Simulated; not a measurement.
# The band structure of Cs₃Sn₂Br₇, by element

A slab with the composition Cs₃Sn₂Br₇, 11.9 Å thick; a = 5.839 Å in the plane. Computed with PBE and spin–orbit coupling (a plane-wave cutoff of 300 eV and 6 × 6 × 1 k-points). The size of the dots shows how much of each state lies on each element, as shares of the weight projected on atoms.

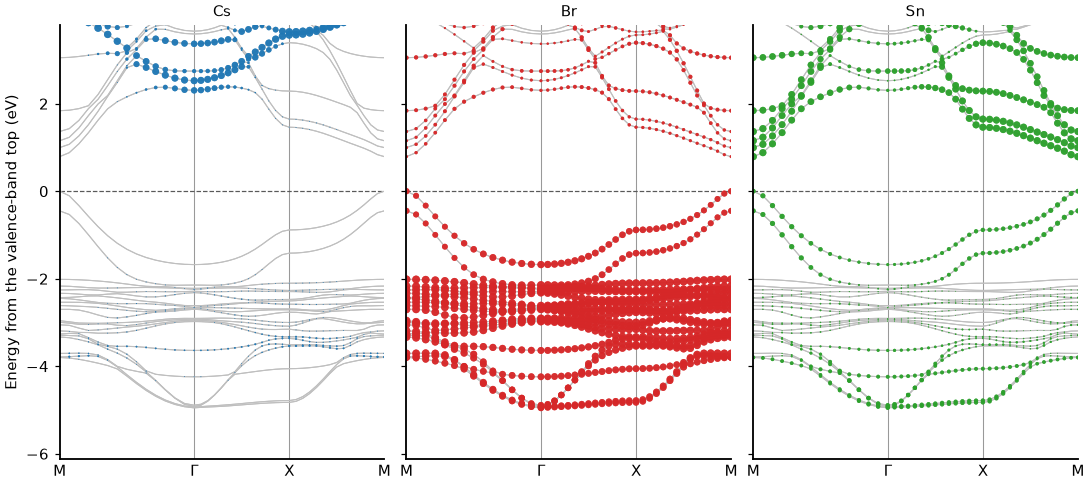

At the valence-band top, at M, 63 % of the weight lies on Br and 37 % on Sn. At the conduction-band bottom, at M, 85 % of the weight lies on Sn and 15 % on Br. Both band edges lie at M on this path. The gap is 0.79 eV and direct on this path, to within 0.01 eV. PBE as a rule gives too small a gap, so the measured one is probably larger.

Measured cost: 9.8 min on 4 threads of Arm Neoverse V2, shared host (SCF, fields at the nuclei and bands, PBE, spin-orbit, Cs3Sn2Br7, 12 atoms, k-mesh 6×6×1, cutoff 300 eV).
